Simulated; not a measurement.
# The (211) face of fcc Pb (16-atom slab): surface electronic structure, part 3 of 3

Aim: the bands that angle-resolved photoemission would see on the (211) face of fcc Pb (16-atom slab), and the vacuum level. Spin–orbit coupling is left out of the bands unless a step names it.

DFT, PBEsol, plane-wave PAW, default files, scalar-relativistic.

So far, work function, upper face (eV): step 3 (relaxing the atoms) 3.84.

### 4. Layer-resolved bands, DOS and potential (continued)

The planar mean, electrostatic potential oscillates, so the rows of the table below give means over windows of 1.02 Å about each position, cut where the curve ends. Its maxima inside the range that stand out by 2 % of the span (Å: eV): 8.2: -5.94, 9.2: -5.12, 10.1: -4.91, 11.1: -4.92, 12.1: -4.74, 13.1: -4.77, 14.1: -4.80, 15.0: -4.80, 16.0: -4.77, 17.1: -4.74, 18.1: -4.92, 19.1: -4.91, 20.0: -5.12, 21.0: -5.94. Its first 14 minima: 7.7: -6.54, 8.6: -6.61, 9.6: -6.08, 10.5: -6.24, 11.5: -6.07, 12.5: -6.05, 13.6: -6.07, 14.6: -6.07, 15.6: -6.07, 16.6: -6.05, 17.6: -6.07, 18.7: -6.24, 19.5: -6.08, 20.6: -6.61.

From the Fermi level. The planar mean, electrostatic potential by z; means over each step:

| z (Å) | planar mean, electrostatic potential (eV) |
| --- | --- |
| 0.51 | 3.85 |
| 1.53 | 3.85 |
| 2.55 | 3.85 |
| 3.57 | 3.84 |
| 4.59 | 3.81 |
| 5.61 | 3.45 |
| 6.63 | -0.211 |
| 7.65 | -5.63 |
| 8.67 | -6.00 |
| 9.69 | -5.52 |
| 10.71 | -5.64 |
| 11.73 | -5.43 |
| 12.75 | -5.42 |
| 13.77 | -5.43 |
| 14.79 | -5.43 |
| 15.81 | -5.43 |
| 16.83 | -5.41 |
| 17.85 | -5.53 |
| 18.87 | -5.63 |
| 19.89 | -5.67 |
| 20.91 | -6.31 |
| 21.93 | -3.90 |
| 22.95 | 1.99 |
| 23.97 | 3.71 |
| 24.99 | 3.83 |
| 26.01 | 3.85 |
| 27.03 | 3.85 |
| 28.05 | 3.85 |

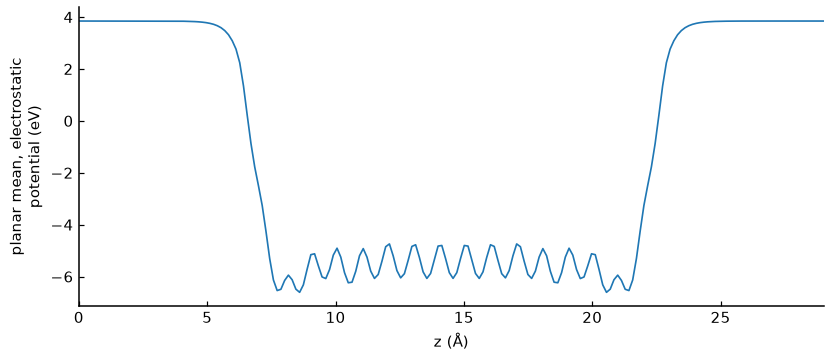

Planar mean, electrostatic potential against z.

Sums over each group's atoms; left-over states aren't shared out by site. Site centres, by row:

| group | element | shell | occupied states | centre of occupied part (eV) | centre up to the window's top (eV) |
| --- | --- | --- | --- | --- | --- |
| layer 1 | Pb | 6s | 1.832 | -7.69 | -7.103 |
| layer 1 | Pb | 6p | 2.129 | -2.6 | -0.1779 |
| layer 1 | Pb | 5d | 9.991 | -16.87 | -16.86 |
| layer 2 | Pb | 6s | 1.822 | -7.621 | -6.969 |
| layer 2 | Pb | 6p | 2.146 | -2.903 | -0.3353 |
| layer 2 | Pb | 5d | 9.99 | -16.84 | -16.83 |
| layer 3 | Pb | 6s | 1.834 | -7.615 | -7.017 |
| layer 3 | Pb | 6p | 2.122 | -2.993 | -0.462 |
| layer 3 | Pb | 5d | 9.991 | -16.9 | -16.88 |
| middle | Pb | 6s | 7.306 | -7.595 | -6.96 |
| middle | Pb | 6p | 8.549 | -3.362 | -0.7401 |
| middle | Pb | 5d | 39.96 | -16.92 | -16.91 |
| other layers | Pb | 6s | 16.43 | -7.55 | -6.927 |
| other layers | Pb | 6p | 19.32 | -3.233 | -0.6014 |
| other layers | Pb | 5d | 89.9 | -16.85 | -16.84 |

Table of broadened DOS, unweighted empty DOS by E, zero at the Fermi level; read off at these points:

| E (eV) | broadened DOS, unweighted empty DOS (states/eV/cell) |
| --- | --- |
| -0.93 | 5.9e-5 |
| -0.62 | 0.0130 |
| -0.33 | 0.469 |
| -0.03 | 3.38 |
| 0.28 | 7.51 |
| 0.57 | 9.50 |
| 0.88 | 10.0 |
| 1.18 | 10.4 |
| 1.48 | 10.8 |
| 1.77 | 11.6 |
| 2.08 | 12.7 |
| 2.38 | 12.6 |
| 2.67 | 12.6 |
| 2.98 | 12.4 |

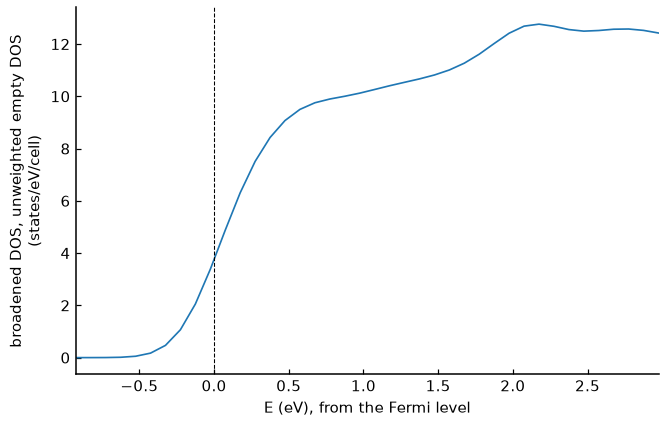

Broadened DOS, unweighted empty DOS against E.

Recipe: projected DOS times atomic cross section and asymmetry factor (linear light, 10° from the polarisation), occupied states only, Fermi edge at 77 K, a Lorentzian width of 0.2 eV growing by 0.05 eV per eV of binding energy, and a resolution of 0.45 eV. Each atom is damped by exp[−depth/(λ cos θ)], θ = 30° from the normal, λ from the universal curve. Curves are cut 10 eV under the photon energy, above any shell that the free atom's threshold puts out of reach, or at the lower edge of the window: 11.2 eV at 21.2 eV, 19.1 eV at 60 eV, 19.1 eV at 1486.7 eV and 19.1 eV at 9251.7 eV. Matrix elements of the solid and inelastic losses aren't modelled, nor non-dipole terms, which matter above 3 keV.

How the area divides among the shells (%):

| shell | 21.2 eV | 60 eV | 1486.7 eV | 9251.7 eV |
| --- | --- | --- | --- | --- |
| Pb 6s | 15.2 | 0.1 | 2.9 | 9.8 |
| Pb 6p | 84.8 | 0.6 | 1.8 | 5.1 |
| Pb 5d | 0.0 | 99.3 | 95.4 | 85.2 |

Regions along c: top from 19.6 to 25.9 Å, middle from 12.3 to 16.9 Å.

States with weight above 0.08 nearest the zero at (½,0) of the zone, within the window kept, -8.0 to 3.9 eV (levels that the program groups as degenerate share a row):

| E (eV) | weight, total | weight, top | weight, middle |
| --- | --- | --- | --- |
| -2.09 | 2.00 | 0.60 | 0.51 |
| -1.40 | 2.00 | 0.42 | 0.59 |
| 0.14 | 2.00 | 0.36 | 0.73 |
| 0.45 | 2.00 | 0.29 | 0.62 |
| 0.86 | 2.00 | 0.39 | 0.65 |
| 1.03 | 2.00 | 0.59 | 0.26 |
| 1.56 | 2.00 | 0.31 | 0.56 |
| 1.93 | 2.00 | 0.34 | 0.41 |
| 2.05 | 2.00 | 0.28 | 1.00 |
| 2.10 | 2.00 | 0.47 | 0.62 |

States with weight above 0.08 nearest the zero at Γ of the zone, within the window kept, -8.0 to 3.9 eV (levels that the program groups as degenerate share a row):

| E (eV) | weight, total | weight, top | weight, middle |
| --- | --- | --- | --- |
| -1.52 | 1.00 | 0.09 | 0.37 |
| -1.48 | 1.00 | 0.08 | 0.41 |
| -1.34 | 1.00 | 0.21 | 0.18 |
| -1.22 | 1.00 | 0.16 | 0.19 |
| -1.13 | 1.00 | 0.20 | 0.33 |
| -0.96 | 1.00 | 0.24 | 0.30 |
| -0.44 | 1.00 | 0.29 | 0.23 |
| 0.38 | 1.00 | 0.25 | 0.26 |
| 0.51 | 1.00 | 0.27 | 0.24 |
| 1.04 | 1.00 | 0.25 | 0.24 |

States with weight above 0.08 nearest the zero at (0,½) of the zone, within the window kept, -8.0 to 3.9 eV (levels that the program groups as degenerate share a row):

| E (eV) | weight, total | weight, top | weight, middle |
| --- | --- | --- | --- |
| -2.09 | 1.00 | 0.17 | 0.36 |
| -1.89 | 1.00 | 0.25 | 0.21 |
| -0.97 | 1.00 | 0.25 | 0.17 |
| -0.78 | 1.00 | 0.26 | 0.26 |
| -0.66 | 1.00 | 0.23 | 0.22 |
| -0.58 | 1.00 | 0.18 | 0.26 |
| 0.62 | 1.00 | 0.24 | 0.26 |
| 0.76 | 1.00 | 0.21 | 0.28 |
| 0.85 | 1.00 | 0.27 | 0.27 |
| 1.16 | 1.00 | 0.25 | 0.21 |

States with weight above 0.08 nearest the zero at (½,½) of the zone, within the window kept, -8.0 to 3.9 eV (levels that the program groups as degenerate share a row):

| E (eV) | weight, total | weight, top | weight, middle |
| --- | --- | --- | --- |
| -1.73 | 2.00 | 0.34 | 0.25 |
| -1.56 | 2.00 | 0.40 | 0.44 |
| -1.48 | 2.00 | 0.46 | 0.71 |
| -0.88 | 2.00 | 0.39 | 0.65 |
| -0.26 | 2.00 | 0.35 | 0.40 |
| 0.37 | 2.00 | 0.28 | 1.05 |
| 0.55 | 2.00 | 0.44 | 0.33 |
| 1.10 | 2.00 | 0.39 | 0.48 |
| 1.22 | 2.00 | 0.45 | 0.54 |
| 1.50 | 2.00 | 0.51 | 0.40 |

The largest force component on a free atom is 0.028 eV/Å, so the atoms are at rest for these settings too. At the Fermi level the DOS is 7.48 states/eV a cell, and on the broadened curves Pb 6p holds 88 % of the total there.

### 5. Summary of results

```yaml
work_function: 3.85 eV
```

What this shows: The Fermi level of the (211) face of fcc Pb (16-atom slab) lies 3.85 eV below the vacuum. Only the strongest levels a point were stored, too few to count surface states. At 21.2 eV the valence spectrum has its highest listed peaks within 10.8 eV at 0.7 eV (Pb 6p), 2.1 eV (Pb 6p) and 8.0 eV (Pb 6s). At 1486.7 eV the valence spectrum has its highest listed peaks within 13 eV at 0.7 eV (Pb 6p), 2.1 eV (Pb 6p) and 7.5 eV (Pb 6s), and the deeper Pb 5d line at 16.9 eV is higher still (without the spin–orbit splitting that a measurement shows). The shell named is the one with most of the intensity, cross sections included, not always the one with most states there. Semilocal functionals put filled localised shells such as Pb 5d too near the top of the filled states. Spin–orbit coupling is left out, which matters for the heavy atoms here.

Run times and hardware (PBEsol, Pb, cutoff 420 eV), all on 4 threads of Arm Neoverse V1, shared host:

| run | atoms | k-mesh | wall time |
| --- | --- | --- | --- |
| SCF | 1 | 8×8×8 | 0.4 s |
| relaxation of atoms | 16 | 12×12×1 | 6.9 min |
| SCF, states at listed k-points, fields at the nuclei and DOS | 16 | 14×14×1 | 5.3 min |

[Logs are printed without paths, hosts, clocks, repeated set-up lines and the standing remarks that a program may print on its own settings, such as how far it seeks lower states.]

[Hosts, paths, dates, database ids (printed as entryN), source tags and the programs' standing remarks are cut or masked in the printed files.]

[Maps of the electrostatic potential energy from the program leave out the sawtooth potential of an applied field or a dipole correction, so their vacuum need not be flat; work functions include it.]
